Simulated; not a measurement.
## CsAsF6 (R-3): the host for defect calculations

Aim: the runs on the perfect crystal CsAsF6 (R-3) that a defect calculation needs first.

Method: plane-wave PAW DFT, PBEsol; relaxation of the host's cell and atoms; PAW set soft_1, in the first sound run; inputs show where later runs differ.

### Step 1. The starting structure

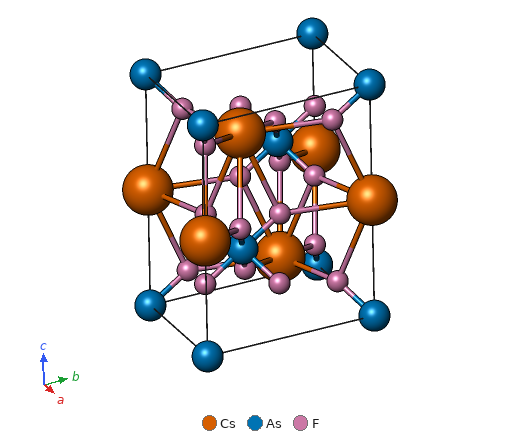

The starting structure, seen slightly off an axis (caesium orange, arsenic blue, fluorine pink). This picture shows the conventional cell, with its axes. Bonds to atoms that aren't drawn are left out. Some periodic images of atoms are drawn too.

### Step 2. Host cell relaxation

Cell and atoms are relaxed together, until forces and stress fall under their thresholds.

File cell/input.yaml:

```yaml
crystal:
  lattice:
    - [3.8558598, 2.2261817, 2.6220499]
    - [-3.8558598, 2.2261817, 2.6220499]
    - [0.0, -4.4523634, 2.6220499]
  atoms:
    - { symbol: Cs, position: [0.5, 0.5, 0.5] }
    - { symbol: As, position: [1.0, 0.0, 0.0] }
    - { symbol: F, position: [0.18959736, 0.2754783, 0.92234457] }
    - { symbol: F, position: [0.2754783, 0.92234457, 0.18959736] }
    - { symbol: F, position: [0.07765543, 0.81040264, 0.7245217] }
    - { symbol: F, position: [0.7245217, 0.07765543, 0.81040264] }
    - { symbol: F, position: [0.81040264, 0.7245217, 0.07765543] }
    - { symbol: F, position: [0.92234457, 0.18959736, 0.2754783] }
basis:
  ecutwfc: 420
  xc_grid: 2
hamiltonian:
  xc: pbesol
  pseudopotentials: { kind: paw, paw: { folder: soft_1 }, xc_functional: pbe }
kpoints:
  mp_grid: { grid: [6, 6, 6] }
scf:
  occupations: { method: fixed }
  max_iter: 100
relax:
  f_tol: 0.005
  max_steps: 60
  cell: {}
output:
  forces: true
  stress: true
checkpoint:
  write: "../cell.run"
  compress: false
  write_wavefunctions: false
  write_every: 100000
```

The run is started by

```bash
$ dft run input.yaml --threads 8 --pin off --max-ram 15073MiB --backend cpu --events-out ev --progress --plain --runs-dir out
```

Numbers of over 12 decimals in the logs are rounded to 6 here.

The log of the run:

```text
[... repeated set-up lines and file paths are left out, and long positions are rounded to six places ...]
Engine: dft, x86_64-unknown-linux-gnu
Pseudopotentials: kind: paw
Pseudopotential: Cs, paw, valence charge 9, recommended cutoff 420 eV (normal), soft_1/Cs.paw
Pseudopotential: As, paw, valence charge 15, recommended cutoff 420 eV (normal), soft_1/As.paw
Pseudopotential: F, paw, valence charge 7, recommended cutoff 420 eV (normal), soft_1/F.paw
Functional definition: PBEsol
  exchange = pbesol_x
  correlation = pbesol_c
Crystal: 8 atoms, lattice volume = 135.044 Å³
Basis set: ecut = 420 eV, 2655 PW (Γ), exchange–correlation on 72×72×72 points (8 copies of the dense FFT grid, shifted against one another)
Bands: 41, of which v1, the nominal top of the filled ones, is band 33 counted from 1 (32 counted from 0)
Symmetry: 6 space group operations
Space group: R-3 (ITA 148), of the structure as read, at distance tolerance 5.1e-5 Å
k-points: 40 of 216
Non-local potential: Cs, projectors of the file, l = 0: 3, l = 1: 2, l = 2: 2, l = 3: 2
Non-local potential: As, projectors of the file, l = 0: 2, l = 1: 2, l = 2: 3, l = 3: 1
Non-local potential: F, projectors of the file, l = 0: 2, l = 1: 2, l = 2: 1
PAW form: soft (Blöchl's): semilocal exchange-correlation on the pseudo side does not see the compensation charge
PAW frozen core: Cs, regenerated for the run's functional, and the local potential with it (the file was generated under x = pbe(κ = 0.804, μ = 0.219515), c = pbe(β = 0.066725))
PAW frozen core: As, regenerated for the run's functional, and the local potential with it (the file was generated under x = pbe(κ = 0.804, μ = 0.219515), c = pbe(β = 0.066725))
PAW frozen core: F, regenerated for the run's functional, and the local potential with it (the file was generated under x = pbe(κ = 0.804, μ = 0.219515), c = pbe(β = 0.066725))
PAW one-centre angular grid: Cs, 194 points (default); XC on 64 Gauss nodes
PAW one-centre angular grid: As, 590 points (default); XC on 64 Gauss nodes
PAW one-centre angular grid: F, 110 points (default); XC on 64 Gauss nodes
Initial density: superposition of atomic densities (chi_scale 0.1, normalization cell, long waves kept (reshape's long-wave potential 0.01 eV rms))
Initial wavefunctions: pseudopotential atomic-orbital guess
Functional: x = pbesol(κ = 0.804, μ = 0.123457), c = pbesol(β = 0.046)
SCF iter   1: F=—  HF=-15207.893967 eV  |F-HF|=—  |Δ(HF+E_count)|=         —  Δρ=8.44e-2  dr2=7.07e0  ethr=3.10e-3  ⟨swp⟩=4.7  Hψ=5967  notcnv=0  defer=210
preconditioner: auto → Resta (q_TF=auto, 2.421 Å⁻¹)  ε∞=3.3  [insulator: Δε(μ)=4.831 eV  Ē_g=15.777 eV  n_scr=26 (ndim 8)  ℏωp=23.9 eV  f_vac=0.127  ε∞_Penn≈3.3]
SCF iter   2: F=—  HF=-15205.574281 eV  |F-HF|=—  |Δ(HF+E_count)|=    2.32e0  Δρ=3.54e-2  dr2=1.77e0  ethr=3.10e-3  ⟨swp⟩=3.0  Hψ=3304  notcnv=0  defer=194
SCF iter   3: F=—  HF=-15204.898425 eV  |F-HF|=—  |Δ(HF+E_count)|=   6.76e-1  Δρ=1.41e-2  dr2=3.96e-1  ethr=2.68e-3  ⟨swp⟩=3.2  Hψ=2970  notcnv=0  defer=174
automatic band count: iteration 3 solves 40 bands in place of 41: the levels show a gap, and the empty bands left out lie too high to hold charge; the band table lists the bands solved (type scf.n_extra_bands for more)
SCF iter   4: F=—  HF=-15204.726077 eV  |F-HF|=—  |Δ(HF+E_count)|=   1.72e-1  Δρ=4.24e-3  dr2=3.21e-2  ethr=6.00e-4  ⟨swp⟩=3.0  Hψ=2888  notcnv=0  defer=191
SCF iter   5: F=—  HF=-15204.726301 eV  |F-HF|=—  |Δ(HF+E_count)|=   2.24e-4  Δρ=1.04e-3  dr2=1.75e-3  ethr=4.86e-5  ⟨swp⟩=2.8  Hψ=3260  notcnv=0  defer=159
automatic band count: iteration 5 solves 39 bands in place of 40: the levels show a gap, and the empty bands left out lie too high to hold charge; the band table lists the bands solved (type scf.n_extra_bands for more)
SCF iter   6: F=—  HF=-15204.725761 eV  |F-HF|=—  |Δ(HF+E_count)|=   5.41e-4  Δρ=3.64e-4  dr2=1.67e-4  ethr=2.65e-6  ⟨swp⟩=2.0  Hψ=2954  notcnv=0  defer=159
SCF iter   7: F=—  HF=-15204.726024 eV  |F-HF|=—  |Δ(HF+E_count)|=   2.63e-4  Δρ=9.12e-5  dr2=1.23e-5  ethr=2.53e-7  ⟨swp⟩=2.0  Hψ=2895  notcnv=0  defer=119
automatic band count: iteration 7 solves 38 bands in place of 39: the levels show a gap, and the empty bands left out lie too high to hold charge; the band table lists the bands solved (type scf.n_extra_bands for more)
SCF iter   8: F=—  HF=-15204.725936 eV  |F-HF|=—  |Δ(HF+E_count)|=   8.75e-5  Δρ=1.73e-5  dr2=4.46e-7  ethr=1.86e-8  ⟨swp⟩=2.0  Hψ=2365  notcnv=0  defer=77
SCF iter   9: F=-15204.725937 eV  HF=-15204.725937 eV  |F-HF|=3.13e-8  |Δ(HF+E_count)|=   9.75e-7  Δρ=3.75e-6  dr2=2.21e-8  ethr=1.52e-10  ⟨swp⟩=4.0  Hψ=5640  notcnv=0
SCF 1 converged in 9 iterations: F = -15204.725937 eV  dr2 = 2.21e-8
  greatest PAW one-centre occupation: 1.000 electrons in one spin orbital (limit 2), on the As atom at site 1 (counted from 0), in its partial waves of l = 2
relax step   1: F+E_penalty+E_count = -15204.72593727 eV  Δ(F+E_penalty+E_count) = +0.000e0 eV  max|allowed force component| = 1.232e-1 eV/Å  Δτ_max = 0.0000 Å  P = +1.107 GPa  Ω = 135.044 Å³  (9 SCF iters, dr2 threshold 1.00e-7 eV, accepted)
[... the SCF cycles and remarks between the steps are left out from here to the last step ...]
relax step   2: F+E_penalty+E_count = -15204.72423409 eV  Δ(F+E_penalty+E_count) = +1.703e-3 eV  max|allowed force component| = 8.091e-2 eV/Å  Δτ_max = 0.0148 Å  P = +0.326 GPa  Ω = 138.728 Å³  energy of the carried Pulay correction = -8.267e-3 eV  (6 SCF iters, dr2 threshold 8.00e-7 eV, accepted)
relax step   3: F+E_penalty+E_count = -15204.72618079 eV  Δ(F+E_penalty+E_count) = -1.947e-3 eV  max|allowed force component| = 7.000e-3 eV/Å  Δτ_max = 0.0115 Å  P = +0.020 GPa  Ω = 138.505 Å³  energy of the carried Pulay correction = -7.774e-3 eV  (5 SCF iters, dr2 threshold 4.09e-7 eV, accepted)
relax step   4: F+E_penalty+E_count = -15204.72628126 eV  Δ(F+E_penalty+E_count) = -1.005e-4 eV  max|allowed force component| = 7.708e-3 eV/Å  Δτ_max = 0.0130 Å  P = -0.036 GPa  Ω = 138.552 Å³  energy of the carried Pulay correction = -7.878e-3 eV  (7 SCF iters, dr2 threshold 3.06e-9 eV, accepted)
relax step   5: F+E_penalty+E_count = -15204.72612221 eV  Δ(F+E_penalty+E_count) = +1.591e-4 eV  max|allowed force component| = 5.695e-3 eV/Å  Δτ_max = 0.0127 Å  P = -0.027 GPa  Ω = 138.662 Å³  energy of the carried Pulay correction = -8.121e-3 eV  (7 SCF iters, dr2 threshold 3.71e-9 eV, accepted)
relax step   6: F+E_penalty+E_count = -15204.72606229 eV  Δ(F+E_penalty+E_count) = +5.992e-5 eV  max|allowed force component| = 6.583e-4 eV/Å  Δτ_max = 0.0034 Å  P = -0.003 GPa  Ω = 138.693 Å³  energy of the carried Pulay correction = -8.190e-3 eV  (6 SCF iters, dr2 threshold 2.03e-9 eV, accepted)
relax step   7: F+E_penalty+E_count = -15204.73593638 eV  Δ(F+E_penalty+E_count) = -9.874e-3 eV  max|allowed force component| = 9.019e-4 eV/Å  Δτ_max = 0.0000 Å  P = +0.135 GPa  Ω = 138.693 Å³  stress off target by 1.51e-1 GPa  SCF on the basis re-selected at this cell (its energy is not comparable with the rows above)  (6 SCF iters)
relax step   8: F+E_penalty+E_count = -15204.73398492 eV  Δ(F+E_penalty+E_count) = +1.951e-3 eV  max|allowed force component| = 3.341e-3 eV/Å  Δτ_max = 0.0196 Å  P = +0.020 GPa  Ω = 139.849 Å³  energy of the carried Pulay correction = -2.622e-3 eV  (7 SCF iters, dr2 threshold 5.73e-8 eV, accepted)
relax step   9: F+E_penalty+E_count = -15204.73313462 eV  Δ(F+E_penalty+E_count) = +8.503e-4 eV  max|allowed force component| = 1.259e-3 eV/Å  Δτ_max = 0.0074 Å  P = -0.006 GPa  Ω = 140.233 Å³  energy of the carried Pulay correction = -3.522e-3 eV  (8 SCF iters, accepted)
iter 1 solved again at ethr=2.15e-7 eV; its pass at ethr=3.10e-3 eV (dr2=1.42e-4 eV) is discarded
SCF iter   1: F=—  HF=-15204.736559 eV  |F-HF|=—  |Δ(HF+E_count)|=         —  Δρ=1.22e-4  dr2=1.93e-6  ethr=2.15e-7  ⟨swp⟩=3.0  Hψ=9996  notcnv=0  defer=237
SCF iter   2: F=—  HF=-15204.736768 eV  |F-HF|=—  |Δ(HF+E_count)|=   2.09e-4  Δρ=5.58e-5  dr2=4.68e-7  ethr=2.93e-9  ⟨swp⟩=2.0  Hψ=2649  notcnv=0  defer=215
SCF iter   3: F=—  HF=-15204.736832 eV  |F-HF|=—  |Δ(HF+E_count)|=   6.46e-5  Δρ=1.99e-5  dr2=4.72e-8  ethr=7.09e-10  ⟨swp⟩=2.0  Hψ=2145  notcnv=0  defer=225
SCF iter   4: F=—  HF=-15204.736840 eV  |F-HF|=—  |Δ(HF+E_count)|=   7.76e-6  Δρ=7.18e-7  dr2=4.02e-10  ethr=7.15e-11  ⟨swp⟩=2.0  Hψ=2872  notcnv=0  defer=227
SCF iter   5: F=—  HF=-15204.736840 eV  |F-HF|=—  |Δ(HF+E_count)|=  1.64e-10  Δρ=2.81e-7  dr2=1.16e-10  ethr=1.00e-12  ⟨swp⟩=4.0  Hψ=5760  notcnv=0
SCF iter   6: F=-15204.736840 eV  HF=-15204.736840 eV  |F-HF|=1.27e-11  |Δ(HF+E_count)|=  1.69e-10  Δρ=1.03e-7  dr2=2.00e-11  ethr=1.00e-12  ⟨swp⟩=4.0  Hψ=5153  notcnv=0
SCF 10 converged in 6 iterations: F = -15204.736840 eV  dr2 = 2.00e-11
relax step  10: F+E_penalty+E_count = -15204.73684020 eV  Δ(F+E_penalty+E_count) = -3.706e-3 eV  max|allowed force component| = 1.348e-3 eV/Å  Δτ_max = 0.0000 Å  P = +0.018 GPa  Ω = 140.233 Å³  stress off target by 2.40e-2 GPa  SCF on the basis re-selected at this cell (its energy is not comparable with the rows above)  (6 SCF iters)
basis re-selected at this cell: Δ(F+E_penalty+E_count) = -3.706e-3 eV, ΔP = +0.024 GPa vs the last step (what re-selecting the basis moved, of the pressure what is left beyond the Pulay correction that the steps carried, after the strain that the cell walked [...]
SCF converged after 6 iterations
Free energy (F): -15204.736840 eV
Harris-Foulkes:  -15204.736840 eV  (|F-HF|=1.27e-11)
Internal energy: -15204.736840 eV  (E = F + TS)
E sigma→0 (E₀):  -15204.736840 eV
Fermi energy:    0.022386 eV
--- Per-component energies (eV) ---
  E_band       = -723.476333
  E_kinetic    = 1425.902024
  E_local      = -8352.228734  (includes V_loc(G=0)·N_el)
  E_nonlocal   = 161.916014
  E_hartree    = 3701.348817
  E_xc         = -701.388243
  E_vxc        = -796.449449  (∫ρ·V_xc dr)
  E_paw        = -8141.867486  (= ΣΔE_a)
  E_vpaw       = -565.318233  (= ΣTr[D̂ρ^β])
  E_aug_tail   = 0.004097  (compensation charges beyond the density's cutoff)
  E_ewald      = -3299.788579
  E_core_change = 1.365250  (= ΣΔE_core)
  E_smearing   = -0.000000  (= −TS)
  E_closure    = -0.000000  (closes the sum)
  Σ components = -15204.736840   (vs F -15204.736840, Δ=0.00e0)
--- Forces (eV/Å), atoms counted from 1 ---
  atom   1  Cs    -0.00000000     0.00000000     0.00000000
  atom   2  As    -0.00000000     0.00000000     0.00000000
  atom   3  F      0.00038226    -0.00133630    -0.00045613
  atom   4  F     -0.00134840     0.00033711    -0.00045613
  atom   5  F     -0.00096614    -0.00099919     0.00045613
  atom   6  F      0.00134840    -0.00033711     0.00045613
  atom   7  F     -0.00038226     0.00133630     0.00045613
  atom   8  F      0.00096614     0.00099919    -0.00045613
  max |Σ_I F_I| component: 1.63e-18 eV/Å
--- Stress (GPa, compression-positive) ---
        0.024027      -0.000000       0.000000
        0.000000       0.024027       0.000000
        0.000000       0.000000       0.007410
  P = ⅓ Tr σ = 0.0185 GPa (0.185 kbar)
--- Relaxed structure (8 steps of the walk, 8 accepted, 2 SCFs on fresh bases) ---
  F+E_penalty+E_count = -15204.73684020 eV   max|allowed force component| = 1.348e-3 eV/Å   (the final SCF, on the basis selected at the relaxed cell)
  cell:  # Å, volume = 140.2330 Å³
    - [3.916586, 2.261242, 2.639031]
    - [-3.916586, 2.261242, 2.639031]
    - [2.5698670045983793e-19, -4.522483, 2.639031]
  atoms:
    - { symbol: Cs, position: [0.500000, 0.500000, 0.500000] }
    - { symbol: As, position: [1.0, 0.0, -5.551115123125783e-17] }
    - { symbol: F, position: [0.198973, 0.265420, 0.922439] }
    - { symbol: F, position: [0.265420, 0.922439, 0.198973] }
    - { symbol: F, position: [0.077561, 0.801027, 0.734580] }
    - { symbol: F, position: [0.734580, 0.077561, 0.801027] }
    - { symbol: F, position: [0.801027, 0.734580, 0.077561] }
    - { symbol: F, position: [0.922439, 0.198973, 0.265420] }
```

Elapsed: 11 s, on 8 threads of Intel Xeon 6975P-C (Granite Rapids), shared host; peak memory 0.81 GiB.

Step by step:

| step | energy less that of the first step (eV) | largest force component (eV/Å) | pressure (GPa) | volume (Å³) |
| --- | --- | --- | --- | --- |
| 1 | 0.0000 | 0.1232 | 1.11 | 135.04 |
| 2 | 0.0017 | 0.0809 | 0.33 | 138.73 |
| 3 | -0.0002 | 0.0070 | 0.02 | 138.51 |
| 4 | -0.0003 | 0.0077 | -0.04 | 138.55 |
| 5 | -0.0002 | 0.0057 | -0.03 | 138.66 |
| 6 | -0.0001 | 0.0007 | 0.00 | 138.69 |
| 7 | -0.0100 | 0.0009 | 0.13 | 138.69 |
| 8 | -0.0080 | 0.0033 | 0.02 | 139.85 |
| 9 | -0.0072 | 0.0013 | -0.01 | 140.23 |
| 10* | -0.0109 | 0.0013 | 0.02 | 140.23 |

Relaxation steps marked * repeat the geometry before them on a plane-wave basis chosen anew for their cell, so energy and pressure can jump there. The log counts 2 steps on a newly chosen plane-wave basis, not all of them marked here; energy and pressure can jump at such steps.

Forces are held to the 6 operations that the run works with; a distortion that breaks them can't arise in this run.

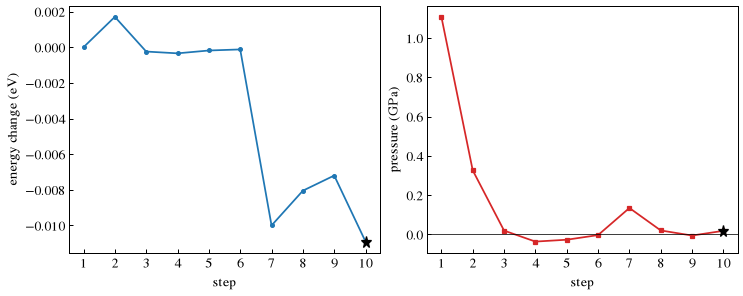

Energy and pressure along the relaxation. Stars mark steps on a basis chosen anew.

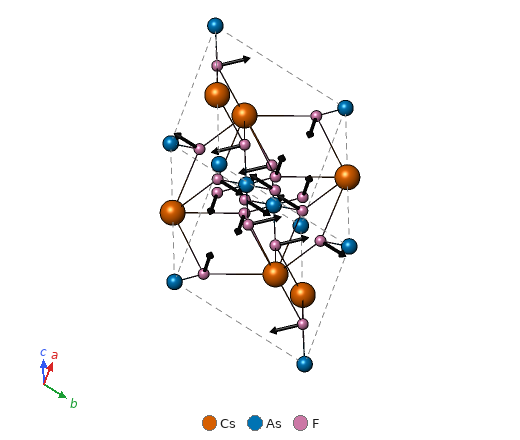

Displacements in the relaxation, exaggerated, measured against the changing cell; the longest in the cell stands for 0.08 Å. Bonds to atoms that aren't drawn are left out. Some periodic images of atoms are drawn too.

| conventional cell, symmetrised | before | after | change |
| --- | --- | --- | --- |
| a (Å) | 7.712 | 7.833 | +1.6 % |
| b (Å) | 7.712 | 7.833 | +1.6 % |
| c (Å) | 7.866 | 7.917 | +0.6 % |
| volume (Å³/atom) | 16.88 | 17.53 | +3.8 % |

The atoms that moved most (Å, as changes of fractional coordinates times the final cell):

| atom | dx | dy | dz | length |
| --- | --- | --- | --- | --- |
| F7 | -0.076 | 0.002 | 0.002 | 0.076 |
| F5 | 0.036 | -0.067 | 0.002 | 0.076 |
| F8 | -0.036 | 0.067 | -0.002 | 0.076 |
| F3 | 0.076 | -0.002 | -0.002 | 0.076 |
| F6 | 0.040 | 0.065 | 0.002 | 0.076 |
| F4 | -0.040 | -0.065 | -0.002 | 0.076 |

This step gave:

- pressure: 0.01849 GPa

The relaxation ends with a largest force component of 0.0013 eV/Å and a pressure of 0.02 GPa.

(Part 1 of 3 ends here.)

[Logs are printed without paths, hosts, clocks, repeated set-up lines and the standing remarks that a program may print on its own settings, such as how far it seeks lower states.]

[Hosts, paths, dates, database ids (printed as entryN), source tags and the programs' standing remarks are cut or masked in the printed files.]

[Runs of the host that timed out are not shown.]

[For some hosts the program warned that the k-mesh of the response run may be too coarse for force constants and the static dielectric constant; such warnings are not always shown.]
